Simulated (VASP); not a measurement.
**Which magnetic order does Mn2P take?**

Wanted: the lowest of several collinear orders of Mn2P. The start is a cell from a database of measured crystal structures.

Program: VASP 6.6.1. Level of theory: LDA, spin-polarised, from parallel moments; plane waves and PAW (Mn, P), in the first sound run; inputs show where later runs differ. Results are calculated unless marked as measured.

## Step 1: The starting structure

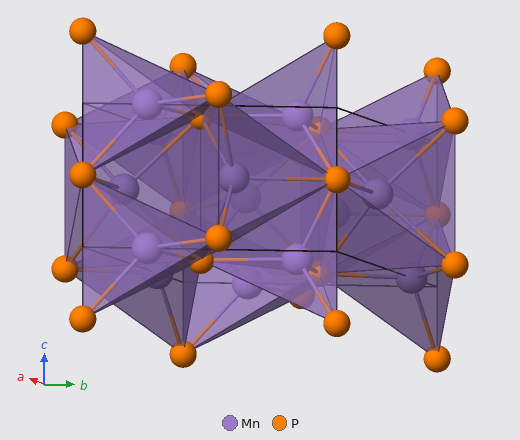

The starting structure, seen from a free direction (manganese light purple, phosphorus orange). Some periodic images of atoms are drawn too.

Structure file:

```cif
data_structure
_symmetry_space_group_name_H-M 'P-62m'
_symmetry_Int_Tables_number 189
_cell_length_a 6.0740
_cell_length_b 6.0740
_cell_length_c 3.4540
_cell_angle_alpha 90.000
_cell_angle_beta 90.000
_cell_angle_gamma 120.000
_cell_volume 110.36
loop_
_atom_site_label
_atom_site_type_symbol
_atom_site_symmetry_multiplicity
_atom_site_Wyckoff_symbol
_atom_site_fract_x
_atom_site_fract_y
_atom_site_fract_z
_atom_site_occupancy
Mn1 Mn 3 f 0.00000 0.25460 0.00000 1
Mn2 Mn 3 g 0.00000 0.59430 0.50000 1
P1 P 2 c 0.66667 0.33333 0.00000 1
P2 P 1 b 0.00000 0.00000 0.50000 1
```

## Step 2: Magnetic order, start order fm, signs ++++++

Each run starts from other signs of the moments at the same geometry and cutoff; gentle mixing helps it keep them. Any wave vector in a name is a fraction of the reciprocal vectors of the first cell as typed.

Input file INCAR:

```
SYSTEM = Mn2P
PREC = Normal
ENCUT = 350
EDIFF = 1E-06
NELM = 150
ISMEAR = 0
SIGMA = 0.05
LREAL = .FALSE.
ALGO = Normal
GGA = CA
NBANDS = 42
ISPIN = 2
MAGMOM = 4 4 4 4 4 4 0 0 0
LMAXMIX = 4
LORBIT = 11
LWAVE = .FALSE.
LCHARG = .TRUE.
KPAR = 2
AMIX = 0.2
BMIX = 1E-04
AMIX_MAG = 0.8
BMIX_MAG = 1E-04
```

Input file POSCAR:

```
Mn2P
1.0
    6.0740000000      0.0000000000      0.0000000000
   -3.0370000000      5.2602383026      0.0000000000
    0.0000000000      0.0000000000      3.4540000000
Mn P
6 3
Direct
    0.0000000000      0.2546000000      0.0000000000
    0.7454000000      0.7454000000      0.0000000000
    0.2546000000      0.0000000000      0.0000000000
    0.0000000000      0.5943000000      0.5000000000
    0.4057000000      0.4057000000      0.5000000000
    0.5943000000      0.0000000000      0.5000000000
    0.6666666667      0.3333333333      0.0000000000
    0.3333333333      0.6666666667      0.0000000000
    0.0000000000      0.0000000000      0.5000000000
```

Input file KPOINTS:

```
Automatic mesh
0
Gamma
3 3 5
0 0 0
```

PAW data sets: Mn and P (LDA family, release 64).

On the command line:

```
> mpirun -np 2 vasp_std
```

Log:

```text
[banner, memory and clock lines left out]
running    2 mpi-ranks, on    1 nodes
 distrk:  each k-point on    1 cores,    2 groups
 distr:  one band on    1 cores,    1 groups

 POSCAR found type information on POSCAR MnP
 POSCAR found :  2 types and       9 ions
 LDA part: xc-table for (Slater(with rela. corr.)+CA(PZ))
 , standard interpolation
 POSCAR, INCAR and KPOINTS ok, starting setup
 FFT: planning ... GRIDC
 FFT: planning ... GRID_SOFT
 FFT: planning ... GRID
 WAVECAR not read
 entering main loop
       N       E                     dE             d eps       ncg     rms          rms(c)
DAV:   1     0.457275537940E+03    0.45728E+03   -0.16937E+04  1512   0.122E+03
DAV:   2    -0.315342498211E+02   -0.48881E+03   -0.46752E+03  1512   0.382E+02
DAV:   3    -0.836706989631E+02   -0.52136E+02   -0.46749E+02  2308   0.151E+02
DAV:   4    -0.881454929754E+02   -0.44748E+01   -0.41688E+01  2438   0.519E+01
DAV:   5    -0.883524777154E+02   -0.20698E+00   -0.20340E+00  2464   0.105E+01    0.353E+01
DAV:   6    -0.832435196649E+02    0.51090E+01   -0.39281E+01  2526   0.713E+01    0.214E+01
DAV:   7    -0.874091696576E+02   -0.41656E+01   -0.19836E+01  2668   0.809E+01    0.321E+01
DAV:   8    -0.823210879085E+02    0.50881E+01   -0.88207E+00  2684   0.548E+01    0.927E+00
DAV:   9    -0.822818507131E+02    0.39237E-01   -0.96394E-01  2334   0.875E+00    0.624E+00
DAV:  10    -0.822587830036E+02    0.23068E-01   -0.33049E-01  2620   0.753E+00    0.257E+00
DAV:  11    -0.822771907229E+02   -0.18408E-01   -0.55132E-02  2444   0.249E+00    0.208E+00
DAV:  12    -0.822988066402E+02   -0.21616E-01   -0.19699E-02  2600   0.171E+00    0.179E+00
DAV:  13    -0.823186112665E+02   -0.19805E-01   -0.30987E-02  2818   0.211E+00    0.112E+00
DAV:  14    -0.823244152434E+02   -0.58040E-02   -0.34749E-02  2730   0.282E+00    0.494E-01
DAV:  15    -0.823251122770E+02   -0.69703E-03   -0.44072E-03  2138   0.668E-01    0.336E-01
DAV:  16    -0.823254355133E+02   -0.32324E-03   -0.65849E-04  2454   0.285E-01    0.175E-01
DAV:  17    -0.823255164400E+02   -0.80927E-04   -0.16206E-04  2220   0.141E-01    0.951E-02
DAV:  18    -0.823255627888E+02   -0.46349E-04   -0.18056E-04  2748   0.192E-01    0.328E-02
DAV:  19    -0.823255621451E+02    0.64371E-06   -0.17198E-05  2338   0.439E-02    0.161E-02
DAV:  20    -0.823255623355E+02   -0.19044E-06   -0.17538E-06  1134   0.282E-02
   1 F= -.82325562E+02 E0= -.82320662E+02  d E =-.980109E-02  mag=     8.6086
```

Wall time 29 s (2 MPI ranks of AMD EPYC 7R43, shared host); peak memory 0.24 GiB.

Lines that name or quote the potential files are left out of all logs, and their timing lines are given in words.

From OUTCAR (step 2):

```text
ion  position               nearest neighbor table
   1  0.000  0.255  0.000-   7 2.30   8 2.30   9 2.32   9 2.32   3 2.68   2 2.68   4 2.69   4 2.69
                             5 2.76   5 2.76   6 2.76   6 2.76
   2  0.745  0.745  0.000-   8 2.30   7 2.30   9 2.32   9 2.32   3 2.68   1 2.68   5 2.69   5 2.69
                             4 2.76   4 2.76   6 2.76   6 2.76
   3  0.255  0.000  0.000-   8 2.30   7 2.30   9 2.32   9 2.32   1 2.68   2 2.68   6 2.69   6 2.69
                             5 2.76   4 2.76   5 2.76   4 2.76
   4  0.000  0.594  0.500-   9 2.46   8 2.53   8 2.53   7 2.53   7 2.53   1 2.69   1 2.69   2 2.76
                             2 2.76   3 2.76   3 2.76
   5  0.406  0.406  0.500-   9 2.46   7 2.53   7 2.53   8 2.53   8 2.53   2 2.69   2 2.69   1 2.76
                             1 2.76   3 2.76   3 2.76
   6  0.594  0.000  0.500-   9 2.46   7 2.53   7 2.53   8 2.53   8 2.53   3 2.69   3 2.69   2 2.76
                             1 2.76   2 2.76   1 2.76
   7  0.667  0.333  0.000-   1 2.30   3 2.30   2 2.30   6 2.53   6 2.53   4 2.53   4 2.53   5 2.53
                             5 2.53
   8  0.333  0.667  0.000-   3 2.30   1 2.30   2 2.30   4 2.53   4 2.53   6 2.53   6 2.53   5 2.53
                             5 2.53
   9  0.000  0.000  0.500-   3 2.32   3 2.32   1 2.32   1 2.32   2 2.32   2 2.32   6 2.46   4 2.46
                             5 2.46

  LATTYP: Found a hexagonal cell.
 ALAT       =     6.0740000000
 C/A-ratio  =     0.5686532763

 Subroutine GETGRP returns: Found 12 space group operations
 (whereof 12 operations were pure point group operations)

The static configuration has the point symmetry D_3h.

 Found      9 irreducible k-points:

   k-points           NKPTS =      9   k-points in BZ     NKDIM =      9   number of bands    NBANDS=     42

   dimension x,y,z NGX =    28 NGY =   28 NGZ =   16
   dimension x,y,z NGXF=    56 NGYF=   56 NGZF=   32

   ENCUT  =  350.0 eV  25.72 Ry    5.07 a.u.   9.27  9.27  5.27*2*pi/ulx,y,z

   NELECT =      57.0000    total number of electrons

 k-points in reciprocal lattice and weights: Automatic mesh
   0.00000000  0.00000000  0.00000000       0.022
   0.33333333  0.00000000  0.00000000       0.133
   0.33333333  0.33333333  0.00000000       0.044
   0.00000000  0.00000000  0.20000000       0.044
   0.33333333  0.00000000  0.20000000       0.267
   0.33333333  0.33333333  0.20000000       0.089
   0.00000000  0.00000000  0.40000000       0.044
   0.33333333  0.00000000  0.40000000       0.267
   0.33333333  0.33333333  0.40000000       0.089

 average (electrostatic) potential at core
       1 -42.0770       2 -42.0770       3 -42.0770       4 -42.2474       5 -42.2474
       6 -42.2474       7 -82.1261       8 -82.1261       9 -82.2113

 E-fermi :   7.9561

 spin component 1
 k-point     1 :       0.0000    0.0000    0.0000
  band No.  band energies     occupation
    ...
     28       6.8379      1.00000
     29       7.2820      1.00000
     30       7.2820      1.00000
     31       7.3517      1.00000
     32       7.4616      1.00000
     33       8.1457      0.00000
     34       8.1457      0.00000
     35       8.1658      0.00000
     36       8.1658      0.00000
     37       8.2740      0.00000
    ...

 k-point     2 :       0.3333    0.0000    0.0000
  band No.  band energies     occupation
    ...
     29       7.0379      1.00000
     30       7.1799      1.00000
     31       7.4470      1.00000
     32       7.7515      1.00000
     33       7.8208      0.99993
     34       8.0537      0.00289
     35       8.0656      0.00097
     36       8.2540      0.00000
     37       9.0781      0.00000
     38       9.1133      0.00000
    ...

 k-point     3 :       0.3333    0.3333    0.0000
  band No.  band energies     occupation
    ...
     29       7.2066      1.00000
     30       7.2066      1.00000
     31       7.6006      1.00000
     32       7.6006      1.00000
     33       7.7167      1.00000
     34       8.0654      0.00099
     35       8.1197      0.00000
     36       8.1197      0.00000
     37       9.8134      0.00000
     38      10.0730      0.00000
    ...

 k-point     4 :       0.0000    0.0000    0.2000
  band No.  band energies     occupation
    ...
     28       6.8809      1.00000
     29       7.2939      1.00000
     30       7.2939      1.00000
     31       7.2955      1.00000
     32       7.9489      0.57975
     33       8.0582      0.00193
     34       8.0582      0.00193
     35       8.0820      0.00018
     36       8.2190      0.00000
     37       8.2190      0.00000
    ...

 k-point     5 :       0.3333    0.0000    0.2000
  band No.  band energies     occupation
    ...
     29       7.1126      1.00000
     30       7.2790      1.00000
     31       7.4617      1.00000
     32       7.6691      1.00000
     33       7.9082      0.91208
     34       8.0412      0.00800
     35       8.2541      0.00000
     36       8.3755      0.00000
     37       8.8919      0.00000
     38       9.2516      0.00000
    ...

 k-point     6 :       0.3333    0.3333    0.2000
  band No.  band energies     occupation
    ...
     29       7.1801      1.00000
     30       7.1801      1.00000
     31       7.4446      1.00000
     32       7.4446      1.00000
     33       7.8026      0.99999
     34       8.0775      0.00030
     35       8.4061      0.00000
     36       8.4061      0.00000
     37       9.3237      0.00000
     38       9.3237      0.00000
    ...

  Total      -16.7433705    -16.7433705    -16.9304168      0.0000000     -0.0000000      0.0000000
  in kB     -243.0809526   -243.0809526   -245.7964984      0.0000000     -0.0000000      0.0000000
  external PRESSURE =    -243.9861345 kB  Pullay stress =       0.0000000 kB

  energy-cutoff  :      350.00
  volume of cell :      110.36
      direct lattice vectors                 reciprocal lattice vectors
     6.074000000  0.000000000  0.000000000     0.164636154  0.095052728  0.000000000
    -3.037000000  5.260238303  0.000000000     0.000000000  0.190105456  0.000000000
     0.000000000  0.000000000  3.454000000     0.000000000  0.000000000  0.289519398

 POSITION                                       TOTAL-FORCE (eV/Angst)
 -----------------------------------------------------------------------------------
     -0.77322      1.33926      0.00000         0.230665     -0.399524      0.000000
      2.26378      3.92098      0.00000         0.230665      0.399524     -0.000000
      1.54644      0.00000      0.00000        -0.461330      0.000000      0.000000
     -1.80489      3.12616      1.72700        -0.084165      0.145778      0.000000
      1.23211      2.13408      1.72700        -0.084165     -0.145778      0.000000
      3.60978      0.00000      1.72700         0.168330      0.000000     -0.000000
      3.03700      1.75341      0.00000         0.000000      0.000000      0.000000
     -0.00000      3.50683      0.00000         0.000000     -0.000000      0.000000
      0.00000      0.00000      1.72700         0.000000     -0.000000      0.000000
 -----------------------------------------------------------------------------------
    total drift:                                0.000089      0.000155     -0.000036

  FREE ENERGIE OF THE ION-ELECTRON SYSTEM (eV)
  ---------------------------------------------------
  free  energy   TOTEN  =       -82.3255623355 eV

  energy  without entropy=      -82.3157612503  energy(sigma->0) =      -82.32066179

 total charge
# of ion       s       p       d       tot
------------------------------------------
    1        0.327   0.434   5.260   6.021
    2        0.327   0.434   5.260   6.021
    3        0.327   0.434   5.260   6.021
    4        0.281   0.340   5.088   5.708
    5        0.281   0.340   5.088   5.708
    6        0.281   0.340   5.088   5.708
    7        0.998   1.469   0.000   2.467
    8        0.998   1.469   0.000   2.467
    9        0.991   1.499   0.000   2.490
--------------------------------------------------
tot          4.809   6.760  31.043  42.612

 magnetization (x)
# of ion       s       p       d       tot
------------------------------------------
    1       -0.007  -0.011   0.244   0.227
    2       -0.007  -0.011   0.244   0.227
    3       -0.007  -0.011   0.244   0.227
    4        0.019   0.017   2.560   2.596
    5        0.019   0.017   2.560   2.596
    6        0.019   0.017   2.560   2.596
    7        0.000  -0.045   0.000  -0.045
    8        0.000  -0.045   0.000  -0.045
    9       -0.000  -0.028   0.000  -0.028
--------------------------------------------------
tot          0.035  -0.099   8.413   8.349

[... 6 further parts left out ...]
```

The magnetic state follows from one typed start and may not be the lowest. The k-mesh is coarse for a metal. The data set Mn keeps the semicore shell frozen, which is cheaper and a little less accurate.

This step gave:

```
electronic cycles                                 : 20
electrons                                         : 57
free energy (TOTEN)                               : -82.3256 eV
energy at zero smearing                           : -82.3207 eV
Fermi energy                                      : 7.956 eV
moment of the cell, from the last line of the log : 8.61 μB
metallic                                          : yes
```

Spin moment in the PAW sphere by atom:

```tsv
atom	spin moment in the PAW sphere (μB)
Mn1	0.23
Mn2	0.23
Mn3	0.23
Mn4	2.60
Mn5	2.60
Mn6	2.60
P7	-0.04
P8	-0.04
P9	-0.03
```

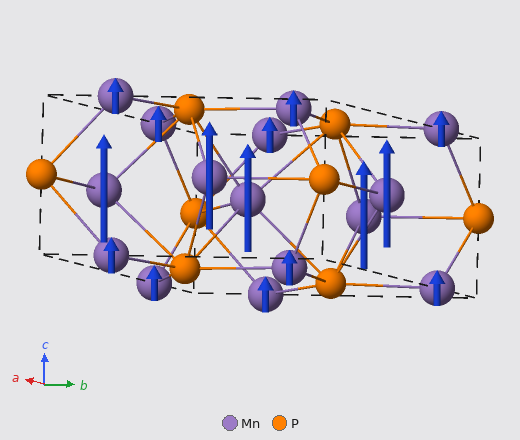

Spin moment in the PAW sphere as arrows, the longest 2.60 μB. Up and down stand for the sign. Arrows give size and sign along the axis of quantisation, drawn up and down the page. Each arrow also spans its atom, so small moments look longer than they are. Some periodic images of atoms are drawn too.

Force by atom:

```tsv
atom	x (eV/Å)	y (eV/Å)	z (eV/Å)	size
Mn1	0.231	-0.400	0.000	0.461
Mn2	0.231	0.400	0.000	0.461
Mn3	-0.461	0.000	0.000	0.461
Mn4	-0.084	0.146	0.000	0.168
Mn5	-0.084	-0.146	0.000	0.168
Mn6	0.168	0.000	0.000	0.168
P7	0.000	0.000	0.000	0.000
P8	0.000	0.000	0.000	0.000
P9	0.000	0.000	0.000	0.000
```

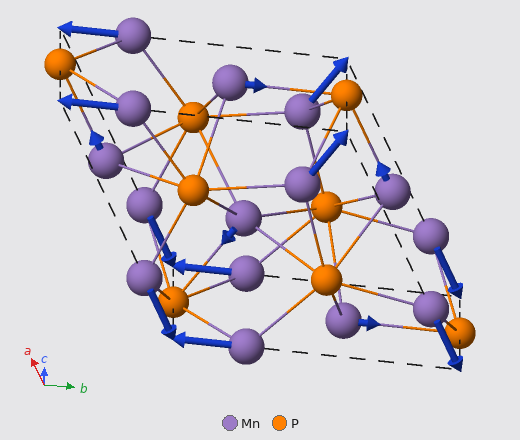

Force as arrows, the longest 0.461 eV/Å. Some periodic images of atoms are drawn too.

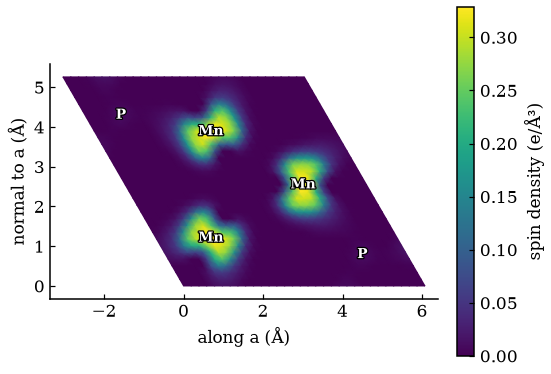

Spin density in the ab plane at fractional z = 0.000, with atoms of Mn and P within 0.2 Å of it. The map starts off the cell's origin, so that atoms lie inside it.

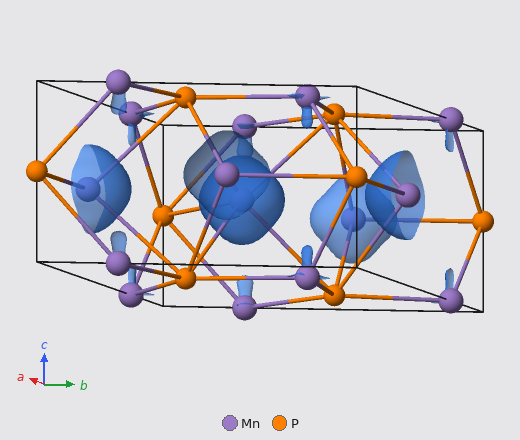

Surface of spin density = 0.3 e/Å³, which holds about 70 % of the integral of its size.

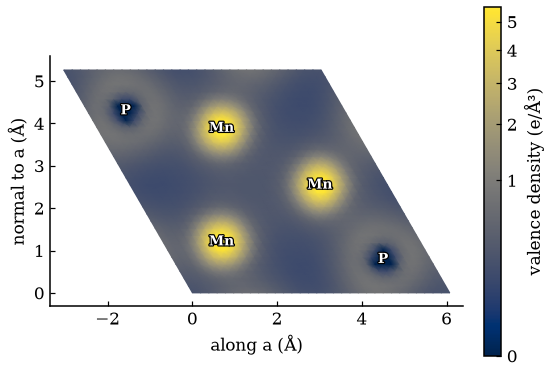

Valence density in the ab plane at fractional z = 0.000, with atoms of Mn and P within 0.2 Å of it. It is the smooth field of the valence electrons, not physical close to the nuclei. The map starts off the cell's origin, so that atoms lie inside it. The colour scale is stretched toward low values.

The largest moment at the end is 2.60 μB, and the moments of the cell sum to 8.61 μB.

[end of part 1 of 3]

[Lines on the potential files, build, host, timing and source positions are cut from VASP's logs without a mark.]

[Logs are printed without paths, hosts, clocks, repeated set-up lines and the standing remarks that a program may print on its own settings, such as how far it seeks lower states.]

[Hosts, paths, dates, database ids (printed as entryN), source tags and the programs' standing remarks are cut or masked in the printed files.]

[Runs that stopped without an error message from VASP are left out.]

[In band tables of VASP the shares of atoms and orbitals are scaled to a sum of 1 inside the atoms' spheres.]
